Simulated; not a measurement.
Mg5Pd2: single-point calculation (part 1 of 2)

System: Mg5Pd2 (P6₃/mmc, 28 atoms in the cell).
Method: DFT PBE, scalar-relativistic, plane waves, PAW, no spin polarisation.

The structure derives from a Materials Project entry. It belongs to a series of runs on one base structure; here: structure listed in a database for this formula (P6_3/mmc, No. 194). Figures and captions count atoms from 1; the log counts them from 0 in places.

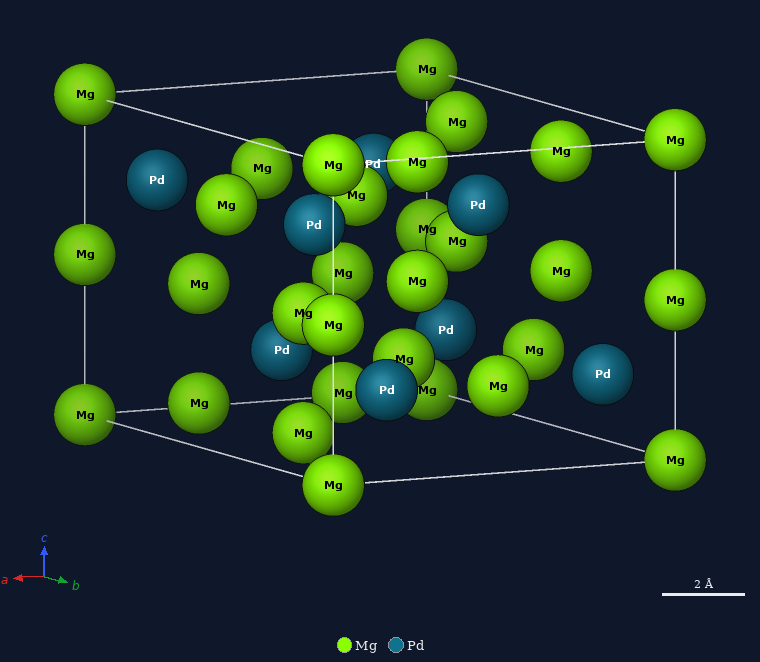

**Figure 1.** The structure as given in the input (spheres-only view of the cell of the calculation, seen at an oblique angle).

## Summary

| quantity | value |
| --- | --- |
| outcome | converged |
| space group (tolerance 0.01 Å) | P6₃/mmc (194) |
| electrons treated | 344 |
| free energy | −94271.6554 eV |
| Fermi energy | 9.343 eV |
| gap on the k-point mesh | none (metallic) |
| pressure | 1.89 GPa |
| largest force (length of the vector) | 0.124 eV/Å |
| hardware | 4 threads of Arm Neoverse V2, 24 GiB of memory available, shared host |
| wall time | 11 s (CPU time 43 s) |
| peak memory | 2.1 GiB |

## The input
```yaml
crystal:
  lattice:
    - [8.6393907543, 0.0, 0.0]
    - [-4.3196953772, 7.4819318665, 0.0]
    - [0.0, 0.0, 8.15856745]
  atoms:
    - { symbol: Mg, position: [0.0, 0.0, 0.0] }
    - { symbol: Mg, position: [0.0, 0.0, 0.5] }
    - { symbol: Mg, position: [0.46008869, 0.92017737, 0.25] }
    - { symbol: Mg, position: [0.53991131, 0.46008869, 0.75] }
    - { symbol: Mg, position: [0.92017737, 0.46008869, 0.75] }
    - { symbol: Mg, position: [0.07982263, 0.53991131, 0.25] }
    - { symbol: Mg, position: [0.46008869, 0.53991131, 0.25] }
    - { symbol: Mg, position: [0.53991131, 0.07982263, 0.75] }
    - { symbol: Mg, position: [0.19310186, 0.38620371, 0.93659696] }
    - { symbol: Mg, position: [0.80689814, 0.19310186, 0.43659696] }
    - { symbol: Mg, position: [0.38620371, 0.19310186, 0.43659696] }
    - { symbol: Mg, position: [0.61379629, 0.80689814, 0.93659696] }
    - { symbol: Mg, position: [0.19310186, 0.80689814, 0.93659696] }
    - { symbol: Mg, position: [0.80689814, 0.61379629, 0.06340304] }
    - { symbol: Mg, position: [0.80689814, 0.19310186, 0.06340304] }
    - { symbol: Mg, position: [0.80689814, 0.61379629, 0.43659696] }
    - { symbol: Mg, position: [0.38620371, 0.19310186, 0.06340304] }
    - { symbol: Mg, position: [0.61379629, 0.80689814, 0.56340304] }
    - { symbol: Mg, position: [0.19310186, 0.38620371, 0.56340304] }
    - { symbol: Mg, position: [0.19310186, 0.80689814, 0.56340304] }
    - { symbol: Pd, position: [0.33333333, 0.66666667, 0.75] }
    - { symbol: Pd, position: [0.66666667, 0.33333333, 0.25] }
    - { symbol: Pd, position: [0.12252538, 0.24505075, 0.25] }
    - { symbol: Pd, position: [0.87747462, 0.12252538, 0.75] }
    - { symbol: Pd, position: [0.24505075, 0.12252538, 0.75] }
    - { symbol: Pd, position: [0.75494925, 0.87747462, 0.25] }
    - { symbol: Pd, position: [0.12252538, 0.87747462, 0.25] }
    - { symbol: Pd, position: [0.87747462, 0.75494925, 0.75] }
basis:
  ecutwfc: 420
kpoints:
  mp_grid: { grid: [3, 3, 2] }
hamiltonian:
  xc: pbe
scf:
  occupations: { method: gaussian, width: 0.1 }
  lower_state_search: "off"
output:
  forces: true
  stress: true
  eigenvalues: true
```

Run as:
```bash
dft run input.yaml --threads 4 --pin off --max-ram 10240MiB --backend cpu --events-out ev --progress --plain --runs-dir out
```

## What the program printed
```
Engine: dft, aarch64-unknown-linux-gnu
Pseudopotentials: kind: paw
Pseudopotential: Mg, paw, valence charge 10, recommended cutoff 420 eV (normal), Mg.paw
Pseudopotential: Pd, paw, valence charge 18, recommended cutoff 420 eV (normal), Pd.paw
Functional definition: PBE
  parameter kappa = 0.804
  parameter beta = 0.06672455060314922
  exchange = pbe_x(kappa = kappa, mu = beta*pi^2/3)
  correlation = pbe_c(beta = beta)
Crystal: 28 atoms, lattice volume = 527.364 Å³
Basis set: ecut = 420 eV, 10281 PW (Γ), exchange–correlation on 120×120×120 points (8 copies of the dense FFT grid, shifted against one another)
Bands: 207, of which v1, the nominal top of the filled ones, is band 172 counted from 1 (171 counted from 0)
Symmetry: 24 space group operations
Space group: P63/mmc (ITA 194), of the structure as read, at distance tolerance 8.1e-5 Å
k-points: 6 of 18
Non-local potential: Mg, projectors of the file, l = 0: 3, l = 1: 2, l = 2: 1
Non-local potential: Pd, projectors of the file, l = 0: 2, l = 1: 2, l = 2: 2, l = 3: 1
PAW form: soft (Blöchl's): semilocal exchange-correlation on the pseudo side does not see the compensation charge
PAW one-centre angular grid: Mg, 110 points (default); XC on 64 Gauss nodes
PAW one-centre angular grid: Pd, 590 points (default); XC on 64 Gauss nodes
Initial density: superposition of atomic densities (neutral atoms: chi_scale 0, normalization atom), corrected by the library's trained network
Initial wavefunctions: pseudopotential atomic-orbital guess
Functional: x = pbe(κ = 0.804, μ = 0.2195149727645171), c = pbe(β = 0.06672455060314922)
SCF iter   1: F=—  HF=-94271.688991 eV  |F-HF|=—  |Δ(HF+E_count)|=         —  Δρ=3.29e-3  dr2=2.57e-1  ethr=1.77e-3  ⟨swp⟩=5.5  Hψ=4420  notcnv=0  defer=58
preconditioner: auto → Kerker (q_TF=auto, 2.541 Å⁻¹)  [metal: Δε(μ)=0.053 eV  Ē_g=6.479 eV  σ=0.100 eV  W_gap=0.29  n_scr=150 (ndim 8)  ℏωp=17.7 eV  f_vac=0.000  D(μ)=26.90/eV (n_scr^D=252)]
SCF iter   2: F=—  HF=-94271.671609 eV  |F-HF|=—  |Δ(HF+E_count)|=   1.74e-2  Δρ=1.84e-3  dr2=1.13e-1  ethr=7.47e-5  ⟨swp⟩=1.0  Hψ=1434  notcnv=0  defer=68
SCF iter   3: F=—  HF=-94271.656227 eV  |F-HF|=—  |Δ(HF+E_count)|=   1.54e-2  Δρ=4.76e-4  dr2=5.63e-3  ethr=3.29e-5  ⟨swp⟩=2.0  Hψ=1383  notcnv=0  defer=68
SCF iter   4: F=—  HF=-94271.655342 eV  |F-HF|=—  |Δ(HF+E_count)|=   8.85e-4  Δρ=1.59e-4  dr2=2.02e-4  ethr=1.64e-6  ⟨swp⟩=2.0  Hψ=1386  notcnv=0  defer=68
SCF iter   5: F=—  HF=-94271.655290 eV  |F-HF|=—  |Δ(HF+E_count)|=   5.28e-5  Δρ=5.95e-5  dr2=2.81e-5  ethr=5.89e-8  ⟨swp⟩=2.0  Hψ=1814  notcnv=0  defer=68
SCF iter   6: F=—  HF=-94271.655402 eV  |F-HF|=—  |Δ(HF+E_count)|=   1.12e-4  Δρ=1.98e-5  dr2=3.12e-6  ethr=8.17e-9  ⟨swp⟩=2.0  Hψ=2078  notcnv=0  defer=68
SCF iter   7: F=—  HF=-94271.655401 eV  |F-HF|=—  |Δ(HF+E_count)|=   6.36e-7  Δρ=5.49e-6  dr2=1.83e-7  ethr=9.06e-10  ⟨swp⟩=2.0  Hψ=1620  notcnv=0  defer=68
SCF iter   8: F=-94271.655401 eV  HF=-94271.655401 eV  |F-HF|=6.43e-9  |Δ(HF+E_count)|=   1.74e-8  Δρ=1.60e-6  dr2=1.49e-8  ethr=2.91e-11  ⟨swp⟩=11.7  Hψ=6093  notcnv=0
SCF 1 converged in 8 iterations: F = -94271.655401 eV  dr2 = 1.49e-8
  greatest PAW one-centre occupation: 1.000 electrons in one spin orbital (limit 2), on the Mg atom at site 0 (counted from 0), in its partial waves of l = 0
```

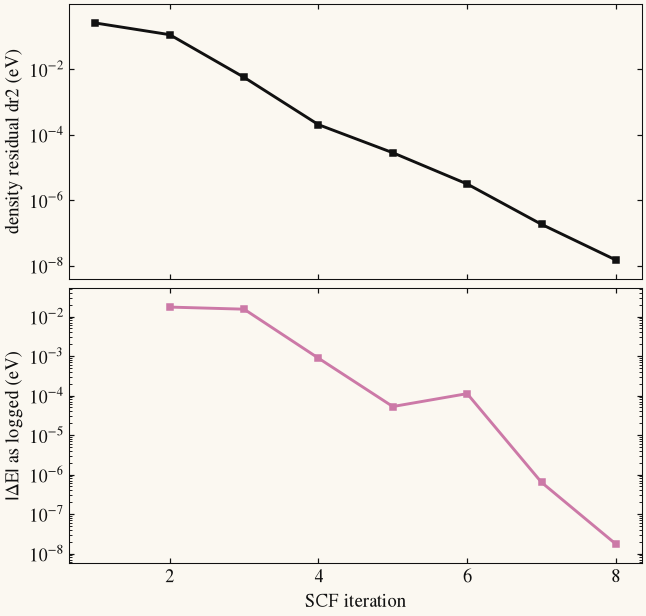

**Figure 2.** Convergence of the self-consistent field: density residual dr2 and size of the energy change against the SCF iteration. The residual falls at every step.

```
SCF converged after 8 iterations
Free energy (F): -94271.655401 eV
Harris-Foulkes:  -94271.655401 eV  (|F-HF|=6.43e-9)
Internal energy: -94271.511656 eV  (E = F + TS)
E sigma→0 (E₀):  -94271.583529 eV
Entropy (-TS):   -0.143745 eV (-5.134 meV/atom)
Fermi energy:    9.342785 eV
--- Per-component energies (eV) ---
  E_band       = -8978.440232
  E_kinetic    = 5641.371855
  E_local      = -53045.448929  (includes V_loc(G=0)·N_el)
  E_nonlocal   = 3637.800564
  E_hartree    = 20215.904989
  E_xc         = -1936.992865
  E_vxc        = -2451.312632  (∫ρ·V_xc dr)
  E_paw        = -35847.013807  (= ΣΔE_a)
  E_vpaw       = -3192.672183  (= ΣTr[D̂ρ^β])
  E_aug_tail   = 0.001530  (compensation charges beyond the density's cutoff)
  E_ewald      = -32937.134994
  E_smearing   = -0.143745  (= −TS)
  E_closure    = -0.000000  (closes the sum)
  Σ components = -94271.655401   (vs F -94271.655401, Δ=0.00e0)
--- Forces (eV/Å), atoms counted from 1 ---
  atom   1  Mg     0.00000000     0.00000000     0.00000000
  atom   2  Mg     0.00000000     0.00000000     0.00000000
  atom   3  Mg     0.00000000    -0.01605501     0.00000000
  atom   4  Mg     0.01390405    -0.00802751     0.00000000
  atom   5  Mg    -0.01390405    -0.00802751     0.00000000
  atom   6  Mg     0.01390405     0.00802751     0.00000000
  atom   7  Mg    -0.01390405     0.00802751     0.00000000
  atom   8  Mg    -0.00000000     0.01605501     0.00000000
  atom   9  Mg     0.00000000    -0.04285295     0.09824566
  atom  10  Mg     0.03711175    -0.02142648     0.09824566
  atom  11  Mg    -0.03711175    -0.02142648     0.09824566
  atom  12  Mg     0.03711175     0.02142648     0.09824566
  atom  13  Mg    -0.03711175     0.02142648     0.09824566
  atom  14  Mg    -0.00000000     0.04285295    -0.09824566
  atom  15  Mg     0.03711175    -0.02142648    -0.09824566
  atom  16  Mg    -0.00000000     0.04285295     0.09824566
  atom  17  Mg    -0.03711175    -0.02142648    -0.09824566
  atom  18  Mg     0.03711175     0.02142648    -0.09824566
  atom  19  Mg     0.00000000    -0.04285295    -0.09824566
  atom  20  Mg    -0.03711175     0.02142648    -0.09824566
  atom  21  Pd     0.00000000    -0.00000000     0.00000000
  atom  22  Pd    -0.00000000     0.00000000     0.00000000
  atom  23  Pd    -0.00000000     0.12413048     0.00000000
  atom  24  Pd    -0.10750015     0.06206524     0.00000000
  atom  25  Pd     0.10750015     0.06206524     0.00000000
  atom  26  Pd    -0.10750015    -0.06206524     0.00000000
  atom  27  Pd     0.10750015    -0.06206524     0.00000000
  atom  28  Pd     0.00000000    -0.12413048     0.00000000
  max |Σ_I F_I| component: 7.17e-17 eV/Å
--- Stress (GPa, compression-positive) ---
        1.694388      -0.000000       0.000000
       -0.000000       1.694388       0.000000
        0.000000       0.000000       2.291357
  P = ⅓ Tr σ = 1.8934 GPa (18.934 kbar)
--- Band table (eV; the first three rows and the last of 6) ---
  k-point 0: bands = ["-75.1362", "-75.1362", "-75.0523", "-75.0523", "-75.0505", "-75.0505", "-75.0505", "-75.0505", "-66.2937", "-66.2937", "-66.2932", "-66.2932", "-66.2932", "-66.2932", "-66.0539", "-66.0534", "-66.0534", "-66.0530", "-66.0525", "-66.0525", "-66.0524", "-66.0524", "-66.0522", "-66.0516", "-66.0516", "-66.0512", "-65.6467", "-65.6467", "-40.8888", "-40.8888", "-40.8888", "-40.8888", "-40.8709", "-40.8709", "-40.8331", "-40.8328", "-40.8303", "-40.8303", "-40.8299", "-40.8299",
      "-40.7769", "-40.7766", "-40.7646", "-40.7646", "-40.7646", "-40.7646", "-40.7504", "-40.7503", "-40.7478", "-40.7478", "-40.7478", "-40.7478", "-33.0902", "-33.0899", "-33.0897", "-33.0897", "-33.0890", "-33.0890", "-33.0591", "-33.0589", "-33.0523", "-33.0523", "-33.0523", "-33.0523", "-33.0013", "-33.0013", "-33.0012", "-33.0012", "-32.9989", "-32.9984", "-32.8362", "-32.8355", "-32.8336", "-32.8336", "-32.8320", "-32.8320", "-32.8249", "-32.8249", "-32.8239", "-32.8239",
      "-32.8188", "-32.8176", "-32.8124", "-32.8118", "-32.8107", "-32.8107", "-32.8107", "-32.8107", "-32.8068", "-32.8051", "-32.8051", "-32.8046", "-32.8038", "-32.8038", "-32.7979", "-32.7932", "-32.7932", "-32.7889", "-32.7882", "-32.7882", "-32.7853", "-32.7840", "-32.7840", "-32.7806", "-32.7806", "-32.7788", "-32.4163", "-32.4163", "-32.4161", "-32.4161", "-32.3753", "-32.3746", "2.1890", "4.1202", "4.4228", "4.4228", "4.6346", "4.7246", "4.9068", "4.9169",
      "4.9169", "5.2715", "5.4534", "5.4534", "5.5552", "5.6332", "5.6332", "5.6502", "5.6502", "5.9040", "5.9400", "5.9400", "6.0095", "6.1331", "6.1331", "6.1437", "6.2022", "6.2022", "6.2519", "6.2519", "6.2904", "6.2904", "6.4247", "6.5130", "6.5130", "6.6497", "6.6858", "6.6876", "6.6876", "6.6886", "6.6886", "6.7792", "6.7792", "6.7988", "6.8803", "6.8937", "6.8937", "6.8970", "6.9432", "6.9432",
      "7.0157", "7.4772", "7.4772", "7.5120", "7.5974", "7.5974", "7.7169", "8.1688", "8.1688", "8.2150", "8.5655", "8.8028", "8.8028", "10.3127", "10.6283", "10.6283", "10.9188", "11.5051", "11.6016", "11.6016", "12.3784", "12.3934", "12.3934", "12.6902", "12.6902", "12.8582", "12.8903", "13.2475", "13.4156", "13.4156", "13.5012", "13.5012", "13.5767", "13.6344", "13.6344", "14.1033", "14.1940", "14.1940", "14.3403", "14.3403",
      "14.4060", "14.5905", "14.8086", "14.8086", "14.8261", "14.8261", "15.0627"]
```
